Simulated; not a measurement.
**Cost against accuracy in the optics of H3C2**

Aim: to see which settings the spectrum of H3C2 depends on, and what each costs. The cell comes from an older database entry, whose edges can differ from later determinations, mostly by under a per cent.

Calculated with an electronic-structure code; DFT, PBE, plane-wave PAW, default files, scalar-relativistic, independent-particle optical response without local fields.

### Step 1. The starting structure

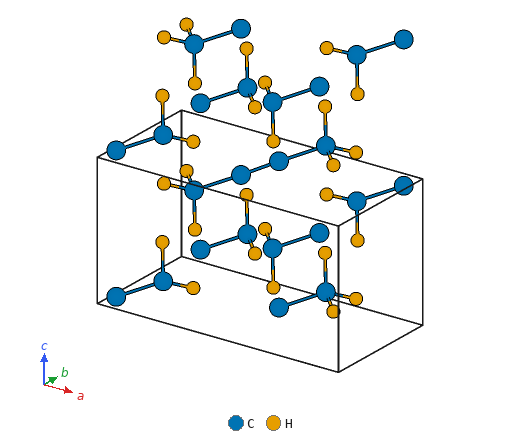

The starting structure, seen slightly off an axis (carbon blue, hydrogen orange). 1×1×2 cells are drawn. This picture shows the conventional cell, with its axes. Some periodic images of atoms are drawn too.

As a file:

```cif
data_structure
_symmetry_space_group_name_H-M 'P 1'
_symmetry_Int_Tables_number 1
_cell_length_a 4.8198
_cell_length_b 4.8198
_cell_length_c 4.0782
_cell_angle_alpha 98.186
_cell_angle_beta 98.186
_cell_angle_gamma 84.083
_cell_volume 92.48
loop_
_atom_site_label
_atom_site_type_symbol
_atom_site_fract_x
_atom_site_fract_y
_atom_site_fract_z
_atom_site_occupancy
C1 C 0.72680 0.72680 0.71900 1
C2 C 0.27320 0.27320 0.28100 1
C3 C 0.92130 0.92130 0.91610 1
C4 C 0.07870 0.07870 0.08390 1
H5 H 0.48540 0.21700 0.22810 1
H6 H 0.78300 0.51460 0.77190 1
H7 H 0.51460 0.78300 0.77190 1
H8 H 0.21700 0.48540 0.22810 1
H9 H 0.73000 0.73000 0.45250 1
H10 H 0.27000 0.27000 0.54750 1
```

### Step 2. Spectrum

With the density converged, the vertical transitions are summed over the zone.

File input.yaml:

```yaml
crystal:
  lattice:
    - [3.579445, -3.227645, 0.0]
    - [3.579445, 3.227645, 0.0]
    - [-0.7818911305, 0.0, 4.0025240002]
  atoms:
    - { symbol: C, position: [0.7268, 0.7268, 0.719] }
    - { symbol: C, position: [0.2732, 0.2732, 0.281] }
    - { symbol: C, position: [0.9213, 0.9213, 0.9161] }
    - { symbol: C, position: [0.0787, 0.0787, 0.0839] }
    - { symbol: H, position: [0.4854, 0.217, 0.2281] }
    - { symbol: H, position: [0.783, 0.5146, 0.7719] }
    - { symbol: H, position: [0.5146, 0.783, 0.7719] }
    - { symbol: H, position: [0.217, 0.4854, 0.2281] }
    - { symbol: H, position: [0.73, 0.73, 0.4525] }
    - { symbol: H, position: [0.27, 0.27, 0.5475] }
kpoints:
  mp_grid: { grid: [5, 5, 6] }
scf:
  occupations: { method: fixed }
hamiltonian:
  xc: pbe
  pseudopotentials: { kind: paw }
output:
  optics:
    e_range: [0, 14]
    de: 0.05
    sigma: 0.1
    nscf_kmesh: { grid: [6, 6, 6] }
    bands: { spectra_wanted_up_to: 14 }
```

On the command line:

```
> dft run input.yaml --threads 4 --pin off --max-ram 8192MiB --backend cpu --events-out ev --progress --plain --runs-dir out
```

Numbers of over 12 decimals in the logs are rounded to 6 here.

Output:

```text
[...]
Crystal: 10 atoms, lattice volume = 92.484 Å³
Basis set: ecut = 420 eV, 1795 PW (Γ)
Bands: 21, of which v1, the nominal top of the filled ones, is band 11 counted from 1 (10 counted from 0)
[...]
Space group: C2/m (ITA 12), of the structure as read, at distance tolerance 4.5e-5 Å
k-points: 48 of 150
[...]
preconditioner: auto → none  [insulator: Δε(μ)=5.205 eV  Ē_g=15.037 eV  n_scr=16 (ndim 8)  ℏωp=18.1 eV  f_vac=0.040  ε∞_Penn≈2.5]
[...]
SCF 1 converged in 9 iterations: F = -1098.429693 eV  dr2 = 1.79e-12
[...]
SCF converged after 9 iterations
Free energy (F): -1098.429693 eV
[...]
Fermi energy:    -0.630467 eV
[...]
(head of the table of spectra)
# eps_inf(xx yy zz) = 3.276779 2.343539 2.748174
# eps_inf_bands = all
# eps_inf_summed_bands(xx yy zz) = 3.232397 2.283773 2.693870
# eps_inf_completed(xx yy zz) = 3.276779 2.343539 2.748174
# k_sum = mesh_cells
# eps2_relative_error = 0.0016
# eps_inf_relative_error = 0.0043
# f_sum_n_eff(xx yy zz) = 16.803821 15.483080 15.995639 of n_electrons = 22.000000
# f_sum_n_eff_momentum_only(xx yy zz) = 18.220584 17.096178 17.515469
# n_bands = 36
# n_bands_set_by = photon_energy
# valid_up_to_ev = 20.810787
# evaluated_top_ev = 37.700000
# all_electron_strengths = true
# band_completion = completed
# lanczos_steps = 7
# wanted_up_to_ev = 14.000000
# change_inside_cells = 0.0007 (estimated)
```

Elapsed: 48 s, on 4 threads of AMD EPYC (Zen 3), shared host; peak memory 0.95 GiB.

Read-outs, printed or worked out from the files:

```
electronic dielectric constant ε∞, mean over x, y and z (by symmetry where fewer were run) : 2.789
absorption onset, first axis (α over 10⁴ cm⁻¹, or the direct gap if that lies higher)      : 5.534 eV
main peak of Im epsilon, first axis                                                        : 6.376 eV
centre of weight of the strongest loss peak in the window                                  : 8.445 eV
least direct gap on the mesh                                                               : 5.283 eV
bands summed                                                                               : 36
spectra valid up to                                                                        : 20.81 eV
program's estimate of the k-sum error in Im epsilon                                        : 0.16 %
electrons in the f-sum                                                                     : 16.80
```

The Im ε has structure finer than the step of the table below, so its rows give means over 0.5 eV, whole bins alone (the curve runs from 0 to 14 eV). Peaks (eV: height): E ∥ x 6.40: 16.1, 13.80: 3.21; E ∥ y 6.30: 1.33, 10.50: 3.21, 12.10: 5.52, 13.15: 3.29; E ∥ z 6.60: 6.61, 9.90: 3.37, 11.80: 3.30, 13.80: 2.99.

Table of Im ε by photon energy; means over each step:

```csv
photon energy (eV),E ∥ x,E ∥ y,E ∥ z
5.0,0,9.3e-5,7.2e-6
5.5,0.157,0.0146,0.135
6.0,4.85,0.549,2.20
6.5,13.5,1.25,6.19
7.0,6.71,0.754,3.11
7.5,2.02,0.503,1.07
8.0,1.08,0.771,0.869
8.5,0.676,0.532,0.596
9.0,0.441,0.538,0.595
9.5,0.488,0.899,1.37
10.0,1.17,1.64,2.99
10.5,1.90,2.84,2.36
11.0,1.59,2.27,1.87
11.5,1.86,2.90,2.39
12.0,2.08,4.67,2.97
12.5,1.59,3.72,2.80
13.0,1.60,2.97,2.25
13.5,2.56,2.90,2.70
```

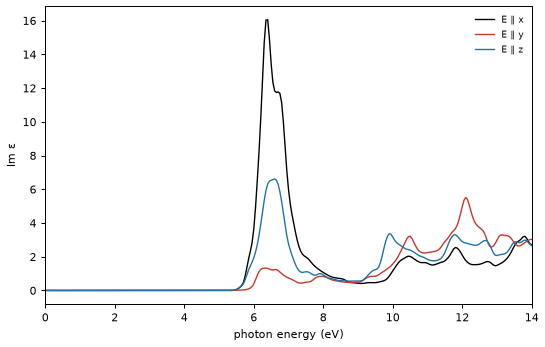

Im ε against photon energy.

### Step 3. Scissors of 0.4 eV

The gap is opened by hand; the transitions move up and the static response falls.

input.yaml, as its differences from that of step 2:

```diff
@@ -28,2 +28,3 @@
     sigma: 0.1
+    scissors: 0.4
     nscf_kmesh: { grid: [6, 6, 6] }
```

Output:

```text
[...]
Crystal: 10 atoms, lattice volume = 92.484 Å³
Basis set: ecut = 420 eV, 1795 PW (Γ)
Bands: 21, of which v1, the nominal top of the filled ones, is band 11 counted from 1 (10 counted from 0)
[...]
k-points: 48 of 150
[...]
SCF 1 converged in 9 iterations: F = -1098.429693 eV  dr2 = 1.79e-12
[...]
SCF converged after 9 iterations
Free energy (F): -1098.429693 eV
[...]
Fermi energy:    -0.630467 eV
[...]
(head of the table of spectra)
# eps_inf(xx yy zz) = 3.172898 2.299758 2.678880
# eps_inf_bands = all
# eps_inf_summed_bands(xx yy zz) = 3.126193 2.235769 2.620906
# eps_inf_completed(xx yy zz) = 3.172898 2.299758 2.678880
# k_sum = mesh_cells
# eps2_relative_error = 0.0016
# eps_inf_relative_error = 0.0044
# f_sum_n_eff(xx yy zz) = 16.659850 15.259282 15.800580 of n_electrons = 22.000000
# f_sum_n_eff_momentum_only(xx yy zz) = 18.074996 16.869497 17.319491
# n_bands = 35
# n_bands_set_by = photon_energy
# valid_up_to_ev = 20.587596
# evaluated_top_ev = 37.200000
# all_electron_strengths = true
# band_completion = completed
# lanczos_steps = 7
# wanted_up_to_ev = 14.000000
# change_inside_cells = 0.0008 (estimated)
```

The job ended after 43 s (4 threads; peak memory 0.94 GiB).

Numbers from this step:

```
electronic dielectric constant ε∞, mean over x, y and z (by symmetry where fewer were run) : 2.717
absorption onset, first axis (α over 10⁴ cm⁻¹, or the direct gap if that lies higher)      : 5.928 eV
main peak of Im epsilon, first axis                                                        : 6.776 eV
centre of weight of the strongest loss peak in the window                                  : 8.857 eV
least direct gap on the mesh                                                               : 5.683 eV
bands summed                                                                               : 35
spectra valid up to                                                                        : 20.59 eV
electrons in the f-sum                                                                     : 16.66
```

The Im ε, E ∥ x has structure finer than the step of the table below, so its rows give means over 1 eV, whole bins alone (the curve runs from 0 to 14 eV). Peaks (eV: height): base run 6.4: 16.1, 13.8: 3.21; scissors of 0.4 eV 6.8: 16.1.

The runs together, line E ∥ x. Table of Im ε, E ∥ x by photon energy; means over each step:

```csv
photon energy (eV),base run,scissors of 0.4 eV
4,0,0
5,0.00323,0
6,6.24,1.11
7,6.95,10.9
8,1.16,1.98
9,0.488,0.624
10,1.20,0.645
11,1.68,1.77
12,1.94,1.95
13,1.76,1.59
```

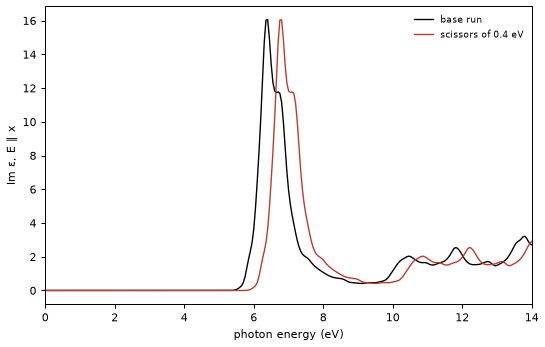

Im ε, E ∥ x, plotted against photon energy.

ε∞ goes from 2.79 to 2.72, the least direct gap goes from 5.28 to 5.68 eV, the onset goes from 5.53 to 5.93 eV and the main peak goes from 6.38 to 6.78 eV, at about the same cost.

### Step 4. Scissors of 0.8 eV

A scissors shift moves all empty bands up rigidly, as a cheap stand-in for the quasiparticle correction.

input.yaml, as its differences from that of step 3:

```diff
@@ -28,3 +28,3 @@
     sigma: 0.1
-    scissors: 0.4
+    scissors: 0.8
     nscf_kmesh: { grid: [6, 6, 6] }
```

Output:

```text
[...]
Crystal: 10 atoms, lattice volume = 92.484 Å³
Basis set: ecut = 420 eV, 1795 PW (Γ)
Bands: 21, of which v1, the nominal top of the filled ones, is band 11 counted from 1 (10 counted from 0)
[...]
k-points: 48 of 150
[...]
SCF 1 converged in 9 iterations: F = -1098.429693 eV  dr2 = 1.79e-12
[...]
SCF converged after 9 iterations
Free energy (F): -1098.429693 eV
[...]
Fermi energy:    -0.630467 eV
[...]
(head of the table of spectra)
# eps_inf(xx yy zz) = 3.079283 2.259266 2.615904
# eps_inf_bands = all
# eps_inf_summed_bands(xx yy zz) = 3.029172 2.190550 2.553555
# eps_inf_completed(xx yy zz) = 3.079283 2.259266 2.615904
# k_sum = mesh_cells
# eps2_relative_error = 0.0016
# eps_inf_relative_error = 0.0042
# f_sum_n_eff(xx yy zz) = 16.485633 15.028613 15.595295 of n_electrons = 22.000000
# f_sum_n_eff_momentum_only(xx yy zz) = 17.898116 16.636508 17.113533
# n_bands = 34
# n_bands_set_by = photon_energy
# valid_up_to_ev = 20.499968
# evaluated_top_ev = 37.000000
# all_electron_strengths = true
# band_completion = completed
# lanczos_steps = 8
# wanted_up_to_ev = 14.000000
# change_inside_cells = 0.0010 (estimated)
```

Elapsed: 42 s, on 4 threads; peak memory 0.95 GiB.

Read-outs, printed or worked out from the files:

* electronic dielectric constant ε∞, mean over x, y and z (by symmetry where fewer were run): 2.651
* absorption onset, first axis (α over 10⁴ cm⁻¹, or the direct gap if that lies higher): 6.323 eV
* main peak of Im epsilon, first axis: 7.176 eV
* centre of weight of the strongest loss peak in the window: 9.270 eV
* least direct gap on the mesh: 6.083 eV
* bands summed: 34
* spectra valid up to: 20.50 eV
* electrons in the f-sum: 16.49

The runs together, line E ∥ x. The Im ε, E ∥ x by photon energy; read off at these points:

```csv
photon energy (eV),base run,scissors of 0.8 eV
5.00,0,0
5.50,0.0582,0
6.00,3.65,2.8e-5
6.40,16.1,0.189
6.50,13.4,0.473
7.00,5.96,10.2
7.20,3.44,16.1
7.50,1.98,11.8
8.00,1.07,3.44
8.50,0.705,1.55
9.00,0.428,0.837
9.50,0.463,0.531
10.00,1.16,0.436
10.50,2.02,0.550
11.00,1.61,1.73
11.50,1.76,1.75
12.00,2.09,1.52
12.50,1.55,2.29
13.00,1.49,1.59
13.50,2.65,1.71
13.80,3.21,1.49
14.00,2.70,1.73
```

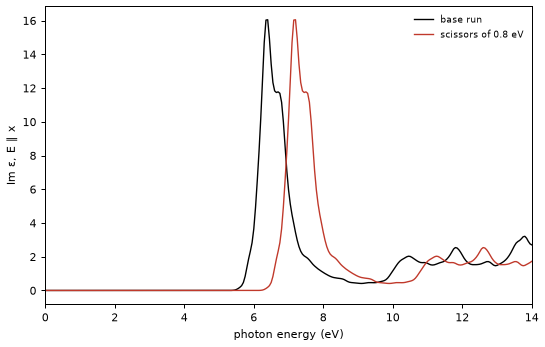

Im ε, E ∥ x against photon energy.

ε∞ goes from 2.79 to 2.65, the least direct gap goes from 5.28 to 6.08 eV, the onset goes from 5.53 to 6.32 eV and the main peak goes from 6.38 to 7.18 eV, at about the same cost.

### Step 5. Scissors of 1.2 eV

input.yaml, as its differences from that of step 4:

```diff
@@ -28,3 +28,3 @@
     sigma: 0.1
-    scissors: 0.8
+    scissors: 1.2
     nscf_kmesh: { grid: [6, 6, 6] }
```

Output:

```text
[...]
Crystal: 10 atoms, lattice volume = 92.484 Å³
Basis set: ecut = 420 eV, 1795 PW (Γ)
Bands: 21, of which v1, the nominal top of the filled ones, is band 11 counted from 1 (10 counted from 0)
[...]
k-points: 48 of 150
[...]
SCF 1 converged in 9 iterations: F = -1098.429693 eV  dr2 = 1.79e-12
[...]
SCF converged after 9 iterations
Free energy (F): -1098.429693 eV
[...]
Fermi energy:    -0.630467 eV
[...]
(head of the table of spectra)
# eps_inf(xx yy zz) = 2.994515 2.221109 2.558036
# eps_inf_bands = all
# eps_inf_summed_bands(xx yy zz) = 2.939824 2.146012 2.490791
# eps_inf_completed(xx yy zz) = 2.994515 2.221109 2.558036
# k_sum = mesh_cells
# eps2_relative_error = 0.0017
# eps_inf_relative_error = 0.0043
# f_sum_n_eff(xx yy zz) = 16.285174 14.719428 15.371757 of n_electrons = 22.000000
# f_sum_n_eff_momentum_only(xx yy zz) = 17.702846 16.341266 16.896775
# n_bands = 33
# n_bands_set_by = photon_energy
# valid_up_to_ev = 20.409079
# evaluated_top_ev = 37.000000
# all_electron_strengths = true
# band_completion = completed
# lanczos_steps = 8
# wanted_up_to_ev = 14.000000
# change_inside_cells = 0.0011 (estimated)
```

Wall time 41 s (4 threads); peak memory 0.94 GiB.

Read-outs, printed or worked out from the files:

| Item | Value |
| --- | --- |
| electronic dielectric constant ε∞, mean over x, y and z (by symmetry where fewer were run) | 2.591 |
| absorption onset, first axis (α over 10⁴ cm⁻¹, or the direct gap if that lies higher) | 6.718 eV |
| main peak of Im epsilon, first axis | 7.576 eV |
| centre of weight of the strongest loss peak in the window | 9.681 eV |
| least direct gap on the mesh | 6.483 eV |
| bands summed | 33 |
| spectra valid up to | 20.41 eV |
| program's estimate of the k-sum error in Im epsilon | 0.17 % |
| electrons in the f-sum | 16.29 |

The Im ε, E ∥ x has structure finer than the step of the table below, so its rows give means over 1 eV, whole bins alone (the curve runs from 0 to 14 eV). Peaks (eV: height): base run 6.4: 16.1, 13.8: 3.21; scissors of 1.2 eV 7.6: 16.1, 13.0: 2.54.

The runs together, line E ∥ x. Im ε, E ∥ x against photon energy; means over each step:

```csv
photon energy (eV),base run,scissors of 1.2 eV
4,0,0
5,0.00323,0
6,6.24,2.7e-5
7,6.95,3.19
8,1.16,9.56
9,0.488,1.45
10,1.20,0.542
11,1.68,0.899
12,1.94,1.74
13,1.76,1.97
```

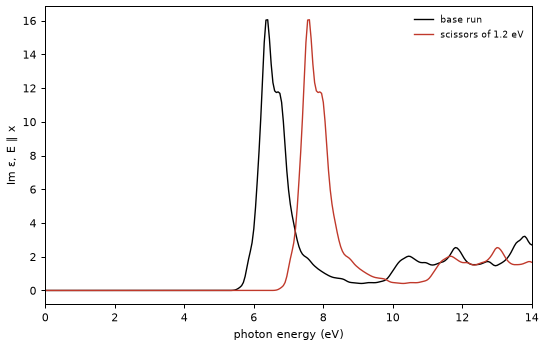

Im ε, E ∥ x, plotted against photon energy.

ε∞ goes from 2.79 to 2.59, the least direct gap goes from 5.28 to 6.48 eV, the onset goes from 5.53 to 6.72 eV and the main peak goes from 6.38 to 7.58 eV, at about the same cost.

### Step 6. Scissors of 1.6 eV

input.yaml, as its differences from that of step 5:

```diff
@@ -28,3 +28,3 @@
     sigma: 0.1
-    scissors: 1.2
+    scissors: 1.6
     nscf_kmesh: { grid: [6, 6, 6] }
```

Output:

```text
[...]
Crystal: 10 atoms, lattice volume = 92.484 Å³
Basis set: ecut = 420 eV, 1795 PW (Γ)
Bands: 21, of which v1, the nominal top of the filled ones, is band 11 counted from 1 (10 counted from 0)
[...]
k-points: 48 of 150
[...]
SCF 1 converged in 9 iterations: F = -1098.429693 eV  dr2 = 1.79e-12
[...]
SCF converged after 9 iterations
Free energy (F): -1098.429693 eV
[...]
Fermi energy:    -0.630467 eV
[...]
(head of the table of spectra)
# eps_inf(xx yy zz) = 2.916248 2.185828 2.504180
# eps_inf_bands = all
# eps_inf_summed_bands(xx yy zz) = 2.856649 2.102785 2.431431
# eps_inf_completed(xx yy zz) = 2.916248 2.185828 2.504180
# k_sum = mesh_cells
# eps2_relative_error = 0.0017
# eps_inf_relative_error = 0.0044
# f_sum_n_eff(xx yy zz) = 16.040741 14.384306 15.113039 of n_electrons = 22.000000
# f_sum_n_eff_momentum_only(xx yy zz) = 17.460153 16.005763 16.659896
# n_bands = 32
# n_bands_set_by = photon_energy
# valid_up_to_ev = 19.996574
# evaluated_top_ev = 36.700000
# all_electron_strengths = true
# band_completion = completed
# lanczos_steps = 8
# wanted_up_to_ev = 14.000000
# change_inside_cells = 0.0011 (estimated)
```

The job ended after 40 s (4 threads; peak memory 0.94 GiB; 2.5 min of CPU time).

Numbers from this step:

- electronic dielectric constant ε∞, mean over x, y and z (by symmetry where fewer were run): 2.535
- absorption onset, first axis (α over 10⁴ cm⁻¹, or the direct gap if that lies higher): 7.114 eV
- main peak of Im epsilon, first axis: 7.976 eV
- centre of weight of the strongest loss peak in the window: 10.09 eV
- least direct gap on the mesh: 6.883 eV
- bands summed: 32
- spectra valid up to: 20.00 eV
- electrons in the f-sum: 16.04

(Continued in part 2 of 2.)

[Logs are printed without paths, hosts, clocks, repeated set-up lines and the standing remarks that a program may print on its own settings, such as how far it seeks lower states.]

[Hosts, paths, dates, database ids (printed as entryN), source tags and the programs' standing remarks are cut or masked in the printed files.]
